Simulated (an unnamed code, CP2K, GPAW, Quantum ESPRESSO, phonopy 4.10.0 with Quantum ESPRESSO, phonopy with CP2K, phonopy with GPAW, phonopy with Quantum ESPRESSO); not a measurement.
# TlBr (Fm-3m): phonons from several programs

How far do programs and bases agree on the phonons of TlBr (Fm-3m)?

Calculated with Quantum ESPRESSO 7.5; DFT LDA, scalar-relativistic, plane waves, JTH PAW pseudopotentials (first level).

**1. The structure**

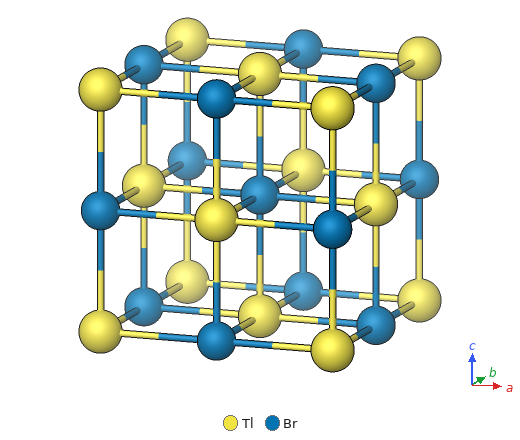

The cell as given, slightly off an axis (thallium yellow, bromine blue). This picture shows the conventional cell, with its axes. Some periodic images of atoms are drawn too.

Coordinates:

```cif
data_structure
_symmetry_space_group_name_H-M 'Fm-3m'
_symmetry_Int_Tables_number 225
_cell_length_a 6.6841
_cell_length_b 6.6841
_cell_length_c 6.6841
_cell_angle_alpha 90.000
_cell_angle_beta 90.000
_cell_angle_gamma 90.000
_cell_volume 298.62
loop_
_atom_site_label
_atom_site_type_symbol
_atom_site_symmetry_multiplicity
_atom_site_Wyckoff_symbol
_atom_site_fract_x
_atom_site_fract_y
_atom_site_fract_z
_atom_site_occupancy
Tl1 Tl 4 a 0.00000 0.00000 0.00000 1
Br1 Br 4 b 0.00000 0.50000 0.00000 1
```

**2. A probe with smearing**

A cheap run with smearing and empty bands tells whether the crystal has a gap, which sets the smearing width and the k meshes later on.

This step: DFT LDA, scalar-relativistic, plane waves, PAW; PAW set soft_1 (unnamed code).

input.yaml

```yaml
crystal:
  lattice:
    - [-3.34204176, 0.0, 3.34204176]
    - [0.0, 3.34204176, 3.34204176]
    - [-3.34204176, 3.34204176, 0.0]
  atoms:
    - { symbol: Tl, position: [0.0, 0.0, 0.0] }
    - { symbol: Br, position: [0.5, 0.5, 0.5] }
kpoints:
  mp_grid: { grid: [6, 6, 6] }
hamiltonian:
  xc: lda
  pseudopotentials: { kind: paw, paw: { folder: soft_1 }, xc_functional: pbe }
scf:
  occupations: { method: gaussian, width: 0.1 }
output:
  forces: true
  stress: true
  eigenvalues: true
```

Started as:

```bash
$ dft run input.yaml --threads 4 --pin off --max-ram 9216MiB --backend cpu --events-out ev --progress --plain --runs-dir out
```

Numbers of over 12 decimals in the logs are rounded to 6 here.

What it wrote:

```text
Engine: dft, x86_64-unknown-linux-gnu
Pseudopotentials: kind: paw
Pseudopotential: Tl, paw, valence charge 13, recommended cutoff 420 eV (normal), soft_1/Tl.paw
Pseudopotential: Br, paw, valence charge 7, recommended cutoff 420 eV (normal), soft_1/Br.paw
Functional definition: SPW92
  exchange = slater_x
  correlation = pw_c
Crystal: 2 atoms, lattice volume = 74.656 Å³
Basis set: ecut = 420 eV, 1459 PW (Γ)
Bands: 14, of which v1, the nominal top of the filled ones, is band 10 counted from 1 (9 counted from 0)
Symmetry: 48 space group operations
Space group: Fm-3m (ITA 225), of the structure as read, at distance tolerance 4.2e-5 Å
k-points: 16 of 216
Non-local potential: Tl, projectors of the file, l = 0: 2, l = 1: 2, l = 2: 2, l = 3: 1
Non-local potential: Br, projectors of the file, l = 0: 2, l = 1: 2, l = 2: 2
PAW form: soft (Blöchl's): semilocal exchange-correlation on the pseudo side does not see the compensation charge
[...]
E_ewald      = -1290.255146
  E_core_change = 0.065070  (= ΣΔE_core)
  E_smearing   = -0.000000  (= −TS)
  E_closure    = -0.000000  (closes the sum)
  Σ components = -13843.439221   (vs F -13843.439221, Δ=0.00e0)
--- Forces (eV/Å), atoms counted from 1 ---
  atom   1  Tl     0.00000000     0.00000000    -0.00000000
  atom   2  Br    -0.00000000    -0.00000000     0.00000000
  max |Σ_I F_I| component: 2.37e-30 eV/Å
--- Stress (GPa, compression-positive) ---
       -2.345024       0.000000      -0.000000
       -0.000000      -2.345024       0.000000
       -0.000000      -0.000000      -2.345024
  P = ⅓ Tr σ = -2.3450 GPa (-23.450 kbar)
--- Band table (eV; the first three rows and the last of 16) ---
  k-point 0: bands = [... 6 lower, -0.9448, 1.8098, 1.8098, 1.8098, 9.4257, 9.4257, 9.4257, 11.3838]
  k-point 1: bands = [... 6 lower, -1.2203, 1.8462, 1.8462, 2.1882, 7.8504, 8.7078, 8.7078, 11.0791]
  k-point 2: bands = [... 6 lower, -1.6548, 1.9263, 1.9263, 2.9195, 6.1221, 7.7654, 7.7654, 11.3557]
  k-point 15: bands = [... 6 lower, -1.0004, 0.6052, 1.0346, 2.2226, 7.6030, 8.3203, 8.3305, 10.9246]
[key lines of the parts left out:]
SCF converged after 7 iterations
Free energy (F): -13843.439221 eV
Fermi energy:    4.356161 eV
```

Elapsed: 1.2 s, on 4 threads of AMD EPYC 9B45 (Zen 5), shared host; peak memory 0.37 GiB.

Numbers from this step:

| Quantity | Value |
| --- | --- |
| pressure | -2.345 GPa |
| gap on the k-mesh | 1.958 eV |
| volume per atom | 37.33 Å³ |

A gap of 2.0 eV opens on this mesh, so the crystal is taken as an insulator; the start stands at -2.3 GPa.

**3. The level's own cell, Quantum ESPRESSO LDA**

A level has its own equilibrium cell, which is sought here; levels that aren't relaxed below take the first one's cell. Plane waves with JTH PAW potentials: the basis doesn't move with the atoms and converges with the cutoff.

This step: DFT LDA, scalar-relativistic, plane waves, JTH PAW pseudopotentials (Quantum ESPRESSO 7.5).

relax.py

```python
import os
import numpy as np
from ase.io import read, write
from ase.calculators.espresso import Espresso, EspressoProfile
from ase.constraints import FixSymmetry
from ase.optimize import BFGS
from ase.filters import FrechetCellFilter

def calculator(label):
    return Espresso(profile=EspressoProfile(command='mpirun -n 4 pw.x -nk 4', pseudo_dir=os.path.abspath('pseudo')), directory=label,
                    pseudopotentials={'Tl': 'Tl.upf', 'Br': 'Br.upf'}, kpts=(6, 6, 6),
                    input_data=dict(ecutwfc=54.0, ecutrho=270.0, occupations='smearing', smearing='gaussian', degauss=0.002, conv_thr=1e-10,
                                    mixing_beta=0.7, electron_maxstep=200, tprnfor=True, tstress=True))

atoms = read('POSCAR')
atoms.set_constraint(FixSymmetry(atoms, symprec=1e-3))
atoms.calc = calculator('relax')
opt = BFGS(FrechetCellFilter(atoms), trajectory='relax.traj')
if not opt.run(fmax=0.002, steps=80):
    raise RuntimeError('relaxation not converged')
print('cell', atoms.cell.cellpar().round(4), 'volume per atom', round(atoms.get_volume() / len(atoms), 4))
```

POSCAR

```
Tl Br
 1.0000000000000000
    -3.3420417599999999    0.0000000000000000    3.3420417599999999
     0.0000000000000000    3.3420417599999999    3.3420417599999999
    -3.3420417599999999    3.3420417599999999    0.0000000000000000
 Tl  Br 
   1   1
Direct
 -0.0000000000000000  0.0000000000000000 -0.0000000000000000
  0.5000000000000000  0.5000000000000000  0.5000000000000000
```

Started as:

```bash
$ python relax.py
```

What it wrote:

```text
[clock times left out]
Step          Energy          fmax
BFGS:    0   -13778.727939        0.599093
BFGS:    1   -13778.741522        0.551119
BFGS:    2   -13778.790770        0.175675
BFGS:    3   -13778.799202        0.031103
BFGS:    4   -13778.798786        0.001505
cell [ 4.5259  4.5259  4.5259 60.     60.     60.    ] volume per atom 32.7766
```

The steps of the relaxation:

```tsv
step	energy less that of the first step (eV)	volume (Å³)
1	0.0000	74.66
2	-0.0136	73.70
3	-0.0628	63.60
4	-0.0713	65.91
5	-0.0708	65.55
```

```tsv
conventional cell, symmetrised	before	after	change
a (Å)	6.684	6.401	-4.2 %
b (Å)	6.684	6.401	-4.2 %
c (Å)	6.684	6.401	-4.2 %
volume (Å³/atom)	37.33	32.78	-12.2 %
```

The relaxed structure:

```xyz
2
Lattice="-3.2003 0.0000 3.2003 0.0000 3.2003 3.2003 -3.2003 3.2003 0.0000" Properties=species:S:1:pos:R:3 pbc="T T T"
Tl    0.0000    0.0000    0.0000
Br   -3.2003    3.2003    3.2003
```

Worked out from the results:

```yaml
volume_per_atom: 32.78 Å³
```

The cutoff is raised for this step, since the stress converges more slowly than the forces and a low one would shrink the cell.

**4. Displaced cells, Quantum ESPRESSO LDA (own cell)**

Moving one atom of a 2×2×2 supercell by 0.01 Å and reading all forces gives a row of force constants; symmetry keeps the number of cells small.

forces.py

```python
import os
import numpy as np
from ase.io import read, write
from ase.calculators.espresso import Espresso, EspressoProfile
from glob import glob

def calculator(label):
    return Espresso(profile=EspressoProfile(command='mpirun -n 4 pw.x -nk 4', pseudo_dir=os.path.abspath('pseudo')), directory=label,
                    pseudopotentials={'Tl': 'Tl.upf', 'Br': 'Br.upf'}, kpts=(3, 3, 3),
                    input_data=dict(ecutwfc=40.0, ecutrho=200.0, occupations='smearing', smearing='gaussian', degauss=0.002, conv_thr=1e-10,
                                    mixing_beta=0.7, electron_maxstep=200, tprnfor=True, tstress=False))

forces = []
for name in sorted(glob('POSCAR-*')):
    atoms = read(name, format='vasp')
    atoms.calc = calculator(name.replace('POSCAR', 'disp'))
    forces.append(atoms.get_forces())
    print(name, 'energy', round(atoms.get_potential_energy(), 6), 'eV  largest force', round(float(abs(forces[-1]).max()), 5), 'eV/A', flush=True)
np.save('forces.npy', np.array(forces))
```

POSCAR

```
Tl Br
 1.0000000000000000
    -3.2002810000000008    0.0000000000000000    3.2002810000000013
     0.0000000000000000    3.2002810000000013    3.2002810000000008
    -3.2002810000000008    3.2002810000000008    0.0000000000000000
 Tl  Br 
   1   1
Direct
  0.0000000000000000  0.0000000000000000 -0.0000000000000000
  0.4999999999999999  0.5000000000000001  0.5000000000000000
```

displace.py

```python
import phonopy
from phonopy.interface.calculator import read_crystal_structure, write_supercells_with_displacements

cell, info = read_crystal_structure('POSCAR', interface_mode='vasp')
ph = phonopy.Phonopy(cell, supercell_matrix=[2, 2, 2], primitive_matrix='P')
ph.generate_displacements(distance=0.01)
write_supercells_with_displacements('vasp', ph.supercell, ph.supercells_with_displacements)
ph.save('phonopy_disp.yaml')
print(len(ph.supercells_with_displacements), 'displaced supercells of', len(ph.supercell), 'atoms')
```

Started as:

```bash
$ python displace.py
$ python forces.py
```

What it wrote:

```text
POSCAR-001 energy -110230.199142 eV  largest force 0.01192 eV/A
POSCAR-002 energy -110230.199138 eV  largest force 0.01249 eV/A
```

The largest force component is 0.012 eV/Å. The forces are taken at 40 Ry, well under the cutoff of the relaxation, so they carry a larger basis error.

**5. Force constants by phonopy, Quantum ESPRESSO LDA (own cell)**

Forces over shifts give the constants, symmetry fills in the rest, and the drift of the forces is removed so that the acoustic modes vanish at Γ. Only wavevectors that fit the supercell are exact.

phonons.py

```python
import numpy as np
import phonopy

ph = phonopy.load('phonopy_disp.yaml', produce_fc=False, is_nac=False)
f = np.load('forces.npy')
ph.forces = f - f.mean(axis=1, keepdims=True)
ph.produce_force_constants()
ph.symmetrize_force_constants()
ph.run_mesh([2, 2, 2], is_gamma_center=True)
for q, w, x in zip(ph.mesh.qpoints, ph.mesh.weights, ph.mesh.frequencies):
    print('q', np.round(q, 4), 'weight', w, 'THz', np.round(x, 3))
ph.run_mesh([15, 15, 15], is_gamma_center=True)
ph.run_thermal_properties(temperatures=[100, 300], cutoff_frequency=0.05)
for t, F, S, C in zip(*ph.thermal_properties.thermal_properties):
    print(f'T {t:.0f} K  F {F:.3f} kJ/mol  S {S:.3f} J/K/mol  Cv {C:.3f} J/K/mol')
```

Started as:

```bash
$ python phonons.py
```

What it wrote:

```text
q [0. 0. 0.] weight 1 THz [0.    0.    0.    2.086 2.086 2.086]
q [-0.5  0.   0. ] weight 4 THz [1.214 1.214 2.078 2.651 2.651 3.193]
q [-0.5 -0.5  0. ] weight 3 THz [0.282 0.282 0.449 1.993 2.077 2.077]
T 100 K  F -0.988 kJ/mol  S 63.242 J/K/mol  Cv 46.534 J/K/mol
T 300 K  F -19.872 kJ/mol  S 116.513 J/K/mol  Cv 49.488 J/K/mol
```

Numbers from this step:

```yaml
share_of_modes_beyond_3i_cm_minus1_on_the_dense_interpolated_mesh: 0
mean_frequency: 60 cm⁻¹
debye_temperature_second_moment: 119 K
logarithmic_mean_frequency: 55 cm⁻¹
lowest_frequency_on_the_path: 0 cm⁻¹
highest_optical_zone_centre_mode_no_lo_to_term: 69.57 cm⁻¹
lowest_optical_zone_centre_mode: 69.57 cm⁻¹
lowest_mode_on_the_q_mesh_acoustic_ones_at_the_zone_centre_apart: 9.42 cm⁻¹
zero_point_energy_per_atom: 11.16 meV
heat_capacity_at_300_k: 24.75 J/(mol atoms K)
vibrational_entropy_at_300_k: 58.27 J/(mol atoms K)
```

No LO-TO term; unit eigenvectors of the mass-weighted matrix. The modes at Γ (shares of kinetic energy by element, %):

```tsv
mode	frequency (cm⁻¹)	symmetry	Tl %	Br %
1	0.0	T1u	72	28
2	0.0	T1u	72	28
3	0.0	T1u	72	28
4	69.6	T1u	28	72
5	69.6	T1u	28	72
6	69.6	T1u	28	72
```

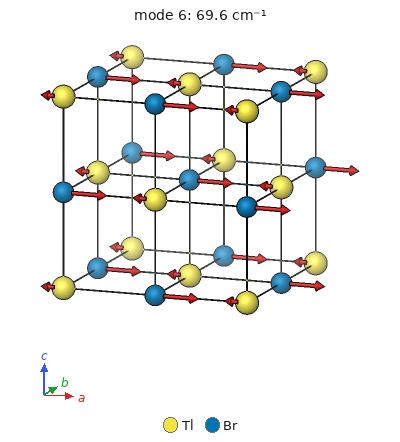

Displacement patterns of mode 6 at Γ; arrows are exaggerated. Some periodic images of atoms are drawn too.

Frequencies (cm⁻¹) at each irreducible wavevector; negative means imaginary. Frequencies by wavevector:

```tsv
q (fractions)	star	mode 1	mode 2	mode 3	mode 4	mode 5	mode 6
0 0 0	1	0	0	0	69.57	69.57	69.57
-0.5 0 0	4	40.5	40.5	69.32	88.43	88.43	106.5
-0.5 -0.5 0	3	9.42	9.42	14.97	66.47	69.27	69.27
```

Phonopy, no LO-TO term. The phonon branches at the labelled points (cm⁻¹):

```tsv
point	branch 1	branch 2	branch 3	branch 4	branch 5	branch 6
Γ	0	0	0	70	70	70
X	9	9	15	66	69	69
U	30	34	44	72	77	79
jump to K	30	34	44	72	77	79
Γ	0	0	0	70	70	70
L	40	40	69	88	88	106
W	32	32	45	72	78	78
X	9	9	15	66	69	69
```

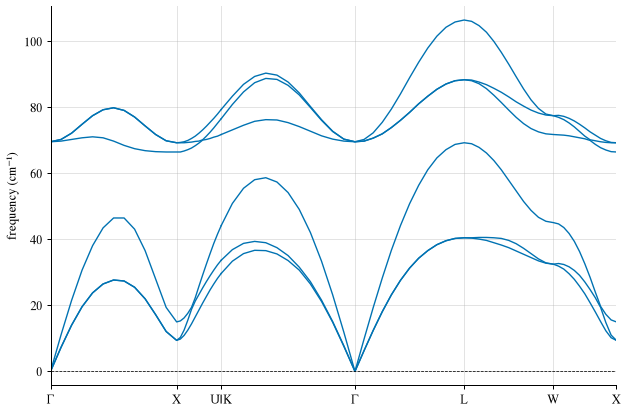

Phonon branches along the path.

The phonon density of states has structure finer than the step of the table below, so its rows give means over 10 cm⁻¹, whole bins alone (the curve runs from -10 to 119 cm⁻¹). Peaks (cm⁻¹: height): Br 33.9: 0.0196, 81.1: 0.130; Tl 37.2: 0.164.

Phonopy on the run's constants, 15x15x15 mesh, Gaussian sigma 2.0 cm-1. The phonon density of states by wavenumber; means over each step; values in 1/cm⁻¹/cell:

```tsv
wavenumber (cm⁻¹)	Br	Tl
0	2.6e-5	6.6e-5
10	6.7e-4	0.00163
20	0.00487	0.0136
30	0.0155	0.0780
40	0.0104	0.101
50	0.00441	0.0348
60	0.00248	0.0289
70	0.0574	0.0182
80	0.128	0.0193
90	0.0606	0.00460
100	0.0151	3.5e-4
110	0.00108	5.6e-6
```

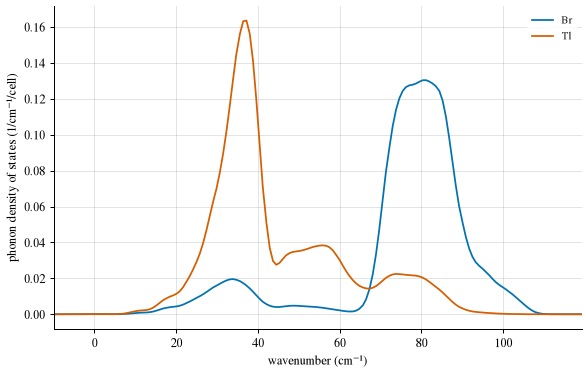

Phonon density of states, plotted against wavenumber.

Harmonic thermodynamic functions per atom, summed by phonopy over a mesh off the zone centre; melting is ignored. Thermodynamic functions:

```tsv
T (K)	F_vib (meV/atom)	S (J/mol-atom/K)	C_V (J/mol-atom/K)
0	11.16	0	0
50	7.71	16.66	19.26
100	-5.13	31.64	23.27
200	-47.47	48.28	24.51
300	-103	58.27	24.75
400	-167.3	65.41	24.83
500	-238.1	70.95	24.87
600	-314	75.49	24.89
700	-394.3	79.33	24.91
800	-478.3	82.66	24.92
900	-565.5	85.59	24.92
1000	-655.6	88.22	24.93
```

The lowest mode on the 2×2×2 mesh, acoustic ones at Γ apart, lies at 9 cm⁻¹.

**6. The level's own cell, GPAW LDA**

A level has its own equilibrium cell, which is sought here; levels that aren't relaxed below take the first one's cell. Plane waves don't move with the atoms and converge with the cutoff; the PAW setups add fixed atomic parts.

This step: DFT LDA, scalar-relativistic, plane waves, GPAW PAW setups (GPAW 26.7.0).

relax.py

```python
import os
import numpy as np
from ase.io import read, write
from gpaw import GPAW, PW, FermiDirac
from ase.constraints import FixSymmetry
from ase.optimize import BFGS
from ase.filters import FrechetCellFilter

def calculator(label):
    return GPAW(mode=PW(650), xc='LDA', kpts={'size': (6, 6, 6), 'gamma': True}, occupations=FermiDirac(0.01),
                convergence={'forces': 1e-4, 'density': 1e-7}, maxiter=200, txt=label + '.txt')

atoms = read('POSCAR')
atoms.set_constraint(FixSymmetry(atoms, symprec=1e-3))
atoms.calc = calculator('relax')
opt = BFGS(FrechetCellFilter(atoms), trajectory='relax.traj')
if not opt.run(fmax=0.002, steps=80):
    raise RuntimeError('relaxation not converged')
print('cell', atoms.cell.cellpar().round(4), 'volume per atom', round(atoms.get_volume() / len(atoms), 4))
```

POSCAR is that of step 4.

Started as:

```bash
$ mpirun -n 4 gpaw python relax.py
```

What it wrote:

```text
[clock times left out]
Step          Energy          fmax
BFGS:    0       -6.791868        0.036856
BFGS:    1       -6.791925        0.032454
BFGS:    2       -6.792129        0.000338
cell [ 4.5359  4.5359  4.5359 60.     60.     60.    ] volume per atom 32.9941
cell [ 4.5359  4.5359  4.5359 60.     60.     60.    ] volume per atom 32.9941
cell [ 4.5359  4.5359  4.5359 60.     60.     60.    ] volume per atom 32.9941
cell [ 4.5359  4.5359  4.5359 60.     60.     60.    ] volume per atom 32.9941
```

The steps of the relaxation:

```tsv
step	energy less that of the first step (eV)	volume (Å³)
1	0.0000	65.55
2	-0.0001	65.61
3	-0.0003	65.99
```

```tsv
conventional cell, symmetrised	before	after	change
a (Å)	6.401	6.415	+0.2 %
b (Å)	6.401	6.415	+0.2 %
c (Å)	6.401	6.415	+0.2 %
volume (Å³/atom)	32.78	32.99	+0.7 %
```

The relaxed structure:

```
Tl Br
1.0
    -3.20734    0.00000    3.20734
     0.00000    3.20734    3.20734
    -3.20734    3.20734    0.00000
Tl Br
1 1
Direct
  0.00000 0.00000 0.00000
  0.50000 0.50000 0.50000
```

Worked out from the results:

```yaml
volume_per_atom: 32.99 Å³
```

Its volume is 0.7 % above that of the first level. The cutoff is raised for this step, since the stress converges more slowly than the forces and a low one would shrink the cell.

**7. Forces on displaced supercells, GPAW LDA (own cell)**

forces.py

```python
import os
import numpy as np
from ase.io import read, write
from gpaw import GPAW, PW, FermiDirac
from glob import glob
from ase.parallel import parprint, world

def calculator(label):
    return GPAW(mode=PW(500), xc='LDA', kpts={'size': (3, 3, 3), 'gamma': True}, occupations=FermiDirac(0.01),
                convergence={'forces': 1e-4, 'density': 1e-7}, maxiter=200, txt=label + '.txt')

forces = []
for name in sorted(glob('POSCAR-*')):
    atoms = read(name, format='vasp')
    atoms.calc = calculator(name.replace('POSCAR', 'disp'))
    forces.append(atoms.get_forces())
    parprint(name, 'energy', round(atoms.get_potential_energy(), 6), 'eV  largest force', round(float(abs(forces[-1]).max()), 5), 'eV/A', flush=True)
if world.rank == 0:
    np.save('forces.npy', np.array(forces))
```

POSCAR

```
Tl Br
 1.0000000000000000
    -3.2073419999999988    0.0000000000000000    3.2073419999999988
     0.0000000000000000    3.2073419999999979    3.2073419999999992
    -3.2073419999999992    3.2073419999999984    0.0000000000000000
 Tl  Br 
   1   1
Direct
 -0.0000000000000000  0.0000000000000000  0.0000000000000000
  0.4999999999999999  0.5000000000000000  0.5000000000000000
```

displace.py is that of step 4.

Started as:

```bash
$ python displace.py
$ mpirun -n 4 gpaw python forces.py
```

What it wrote:

```text
POSCAR-001 energy -54.261053 eV  largest force 0.01138 eV/A
POSCAR-002 energy -54.261049 eV  largest force 0.01194 eV/A
```

Worked out from the results:

* net force left over, by displaced cell: 0, 0 eV/Å

The largest force component is 0.012 eV/Å.

[end of part 1 of 2]

[Host names and launcher messages were left out of these logs when they were recorded.]

[Logs are printed without paths, hosts, clocks, repeated set-up lines and the standing remarks that a program may print on its own settings, such as how far it seeks lower states.]

[Hosts, paths, dates, database ids (printed as entryN), source tags and the programs' standing remarks are cut or masked in the printed files.]
